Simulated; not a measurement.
# A series of single points on GaP

System: GaP (C222₁, 4 atoms in the cell).
Method: DFT LDA, scalar-relativistic, plane waves, PAW, no spin polarisation.

The 7 runs differ only in the geometry, by a strain of the cell at fixed fractional positions. Against run 4, the strain is εxx = −0.5 η, εyy = η and εzz = −0.5 η. The structure derives from an entry of the Crystallography Open Database.

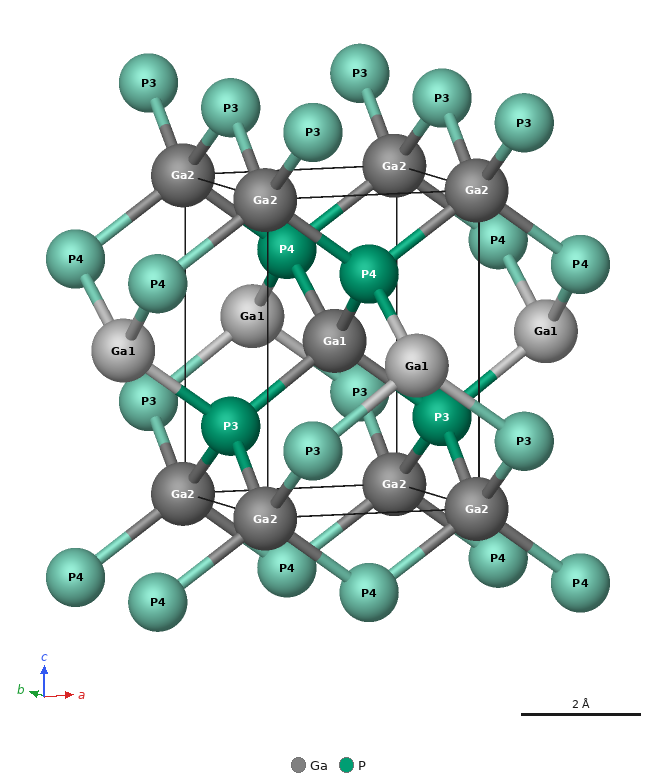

Figure 1. The structure of run 4 (ball-and-stick view of the cell of the calculation, seen slightly off an axis; neighbours outside the cell are drawn fainter; atoms are numbered from 1 in the order of the input).

## Input of run 4
```yaml
crystal:
  lattice:
    - [0.0, -2.6956501101, -2.6956501101]
    - [0.0, 2.6956501101, -2.6956501101]
    - [5.3913002201, 0.0, 0.0]
  atoms:
    - { symbol: Ga, position: [0.5186040465, 0.5186040465, 0.5] }
    - { symbol: Ga, position: [-0.0186040465, -0.0186040465, 0.0] }
    - { symbol: P, position: [1.0142943013, 0.4857056987, 0.25] }
    - { symbol: P, position: [0.4857056987, 0.0142943013, 0.75] }
basis:
  ecutwfc: 420
kpoints:
  mp_grid: { grid: [8, 8, 6] }
hamiltonian:
  xc: lda
scf:
  occupations: { method: gaussian, width: 0.05 }
output:
  forces: true
  stress: true
  eigenvalues: true
```

Command:
```bash
dft run input.yaml --threads 1 --pin off --max-ram 2048MiB --backend cpu --events-out ev --progress --plain --runs-dir out
```

Run 2 differs from it as follows:
```diff
-    - [0.0, -2.6956501101, -2.6956501101]
-    - [0.0, 2.6956501101, -2.6956501101]
-    - [5.3913002201, 0.0, 0.0]
+    - [0.0, -2.56976325, -2.7585935402]
+    - [0.0, 2.56976325, -2.7585935402]
+    - [5.5171870802, 0.0, 0.0]
```

## Results, with one run withheld

```tsv
run	strain parameter η (%)	free energy per atom, from the lowest run given (meV)	pressure (GPa)	gap on the mesh (eV)
1	−7.0000	32.10	−0.08	0.45
2	−4.6700	?	?	?
3	−2.3300	3.84	−0.17	1.10
4	0.0000	0.00	−0.20	1.38
5	2.3300	3.99	−0.21	1.23
6	4.6700	16.60	−0.19	1.05
7	7.0000	38.33	−0.13	0.88
```

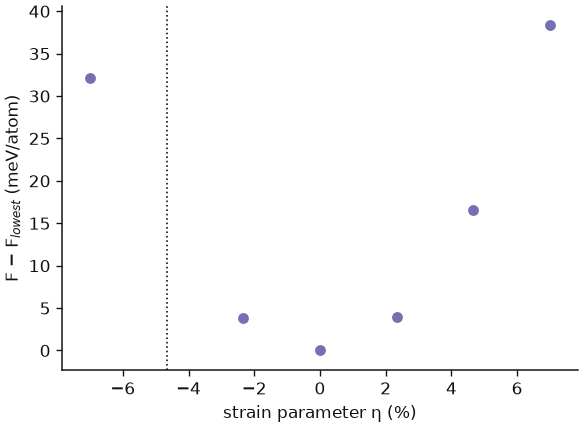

Figure 2. Free energy per atom of the runs given; the dotted line marks run 2.

What should run 2 give?

A cubic polynomial in the coordinate, fitted to the 6 runs given, misses them by at most 0.02 meV per atom. With x = η − 0.7783, it reads F = 0.44375 + 1.123 x + 0.74031 x² + 0.0093428 x³ (meV per atom). At run 2 it gives 14.79 meV per atom, and the run itself gives 14.84. The fit has its minimum at η = 0.0086 %. The gap on the mesh lies between 0.45 eV (run 1) and 1.38 eV (run 4); run 2 has 0.77 eV. These are gaps of this functional on this mesh, which can miss the band edges; they aren't the measured gap.

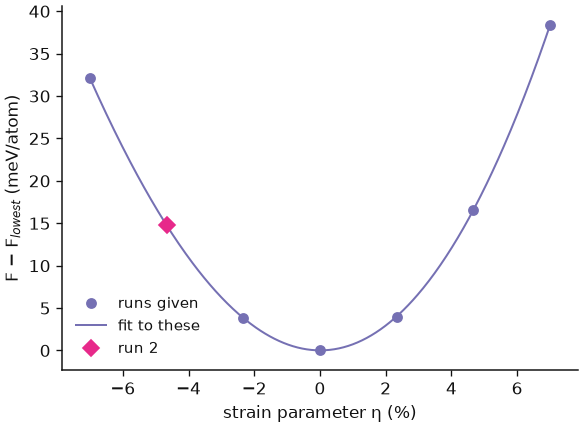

Figure 3. The fit and the withheld run.

## Output, shortened to warnings, some set-up lines, iterations and results (run 2)
```
Basis set: ecut = 420 eV, 1543 PW (Γ)
Symmetry: 4 space group operations
k-points: 84 of 384 (time reversal used)
Initial density: superposition of atomic densities (neutral atoms: chi_scale 0, normalization atom), corrected by the library's trained network
[...]
SCF iter   1: F=—  HF=-8867.454228 eV  |F-HF|=—  |Δ(HF+E_count)|=         —  Δρ=6.58e-3  dr2=3.05e-2  ethr=1.77e-3  ⟨swp⟩=6.5  Hψ=9550  notcnv=0
SCF iter   2: F=—  HF=-8867.443846 eV  |F-HF|=—  |Δ(HF+E_count)|=   1.04e-2  Δρ=3.35e-3  dr2=6.45e-3  ethr=8.48e-5  ⟨swp⟩=2.0  Hψ=3036  notcnv=0
SCF iter   3: F=—  HF=-8867.442199 eV  |F-HF|=—  |Δ(HF+E_count)|=   1.65e-3  Δρ=5.63e-4  dr2=2.35e-4  ethr=1.79e-5  ⟨swp⟩=3.0  Hψ=3447  notcnv=0
SCF iter   4: F=—  HF=-8867.442191 eV  |F-HF|=—  |Δ(HF+E_count)|=   8.62e-6  Δρ=3.11e-4  dr2=5.83e-5  ethr=6.54e-7  ⟨swp⟩=2.0  Hψ=3367  notcnv=0
SCF iter   5: F=—  HF=-8867.442132 eV  |F-HF|=—  |Δ(HF+E_count)|=   5.86e-5  Δρ=8.45e-5  dr2=6.32e-6  ethr=1.62e-7  ⟨swp⟩=2.0  Hψ=3382  notcnv=0
SCF iter   6: F=—  HF=-8867.442133 eV  |F-HF|=—  |Δ(HF+E_count)|=   1.31e-6  Δρ=1.77e-5  dr2=1.99e-7  ethr=1.76e-8  ⟨swp⟩=2.1  Hψ=2259  notcnv=0
SCF iter   7: F=-8867.442133 eV  HF=-8867.442133 eV  |F-HF|=3.34e-9  |Δ(HF+E_count)|=   4.94e-8  Δρ=3.07e-6  dr2=5.10e-9  ethr=2.78e-10  ⟨swp⟩=6.2  Hψ=8746  notcnv=0
SCF 1 converged in 7 iterations: F = -8867.442133 eV  dr2 = 5.10e-9
SCF converged after 7 iterations
Free energy (F): -8867.442133 eV
Harris-Foulkes:  -8867.442133 eV  (|F-HF|=3.34e-9)
Internal energy: -8867.442133 eV  (E = F + TS)
E sigma→0 (E₀):  -8867.442133 eV
Fermi energy:    7.883186 eV
--- Per-component energies (eV) ---
  E_band       = -115.837107
  E_kinetic    = 375.199743
  E_local      = -4360.702223  (includes V_loc(G=0)·N_el)
  E_nonlocal   = 924.068449
  E_hartree    = 2014.993529
  E_xc         = -261.221524
  E_vxc        = -240.563799  (∫ρ·V_xc dr)
  E_paw        = -4905.529770  (= ΣΔE_a)
  E_vpaw       = -843.828329  (= ΣTr[D̂ρ^β])
  E_aug_tail   = -0.000245  (compensation charges beyond the density's cutoff)
  E_ewald      = -2657.941755
  E_core_change = 3.691663  (= ΣΔE_core)
  E_smearing   = -0.000000  (= −TS)
  E_closure    = -0.000000  (closes the sum)
  Σ components = -8867.442133   (vs F -8867.442133, Δ=0.00e0)
--- Forces (eV/Å), atoms counted from 1 ---
  atom   1  Ga     0.00000000     0.00000000     0.33284671
  atom   2  Ga     0.00000000     0.00000000    -0.33284671
  atom   3  P      0.00000000    -0.00682395     0.00000000
  atom   4  P      0.00000000     0.00682395     0.00000000
  max |Σ_I F_I| component: 0.00e0 eV/Å
--- Stress (GPa, compression-positive) ---
       -1.715759       0.000000       0.000000
        0.000000       3.137305       0.000000
        0.000000       0.000000      -1.799920
  P = ⅓ Tr σ = -0.1261 GPa (-1.261 kbar)
```

Run times: 7 timed runs behind this (LDA single point; inputs of 4 atoms) took 9.3 to 11 s of wall time each (median 10 s), on one thread of Intel Xeon Platinum 8375C (Ice Lake). The hosts were shared, and the program was a development build.
